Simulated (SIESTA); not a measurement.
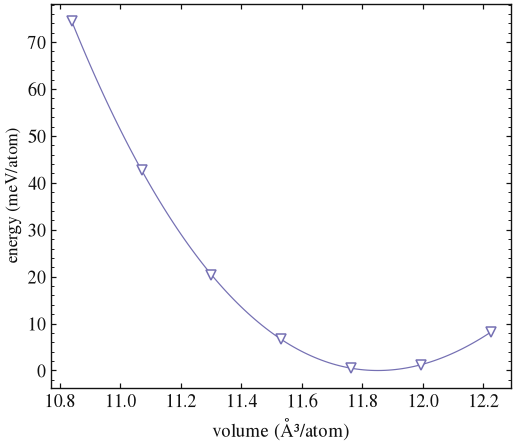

Calculation (SIESTA 5.4.2): DFT in numerical atomic orbitals with pseudopotentials, no spin polarisation; energies at scaled volumes of the given cell, shape and fractions fixed, counted from the fit's minimum, third-order Birch-Murnaghan fit. Level: BLYP with D3(BJ).

```json
{"setting": "k mesh", "value": "4×4×4"}
{"setting": "occupations", "value": "Fermi–Dirac"}
{"setting": "smearing width", "value": "0.05 eV"}
{"setting": "potentials", "value": "PseudoDojo 0.4 standard, converted to PSML"}
{"setting": "program settings", "value": "basis DZP, mesh cutoff 800 Ry"}
```

Structure:
```cif
data_structure
_symmetry_space_group_name_H-M 'P 1'
_symmetry_Int_Tables_number 1
_cell_length_a 5.1180
_cell_length_b 5.1857
_cell_length_c 5.2841
_cell_angle_alpha 90.000
_cell_angle_beta 99.352
_cell_angle_gamma 90.000
_cell_volume 138.38
loop_
_atom_site_label
_atom_site_type_symbol
_atom_site_fract_x
_atom_site_fract_y
_atom_site_fract_z
_atom_site_occupancy
Hf1 Hf 0.27550 0.46030 0.70800 1
Hf2 Hf 0.72450 0.96030 0.79200 1
Hf3 Hf 0.72450 0.53970 0.29200 1
Hf4 Hf 0.27550 0.03970 0.20800 1
O1 O 0.07420 0.16840 0.84670 1
O2 O 0.92580 0.66840 0.65330 1
O3 O 0.92580 0.83160 0.15330 1
O4 O 0.07420 0.33160 0.34670 1
O5 O 0.44870 0.74190 0.98010 1
O6 O 0.55130 0.24190 0.51990 1
O7 O 0.55130 0.25810 0.01990 1
O8 O 0.44870 0.75810 0.48010 1
```

Figure. Energy against volume for HfO₂, space group P2_1/c (No. 14).

A third-order Birch–Murnaghan fit gives V0 = 11.85 Å³/atom, B0 = 236 GPa and B′ = 4.4. The energy is 74.41 meV/atom at volume 10.84 Å³/atom and 8.14 meV/atom at 12.22 Å³/atom; the lowest computed point is at volume 11.76 Å³/atom (0.49 meV/atom).

Keep in mind: short basis over semicore shells; shape and atomic fractions are frozen while scaling, which makes layered, chain and framework solids too stiff.

Cost: the BLYP+D3(BJ) equation of state behind this (12 atoms in its input) needed 27 min (wall time) on one thread of Arm Neoverse V1. The host was shared, so the time is rough.
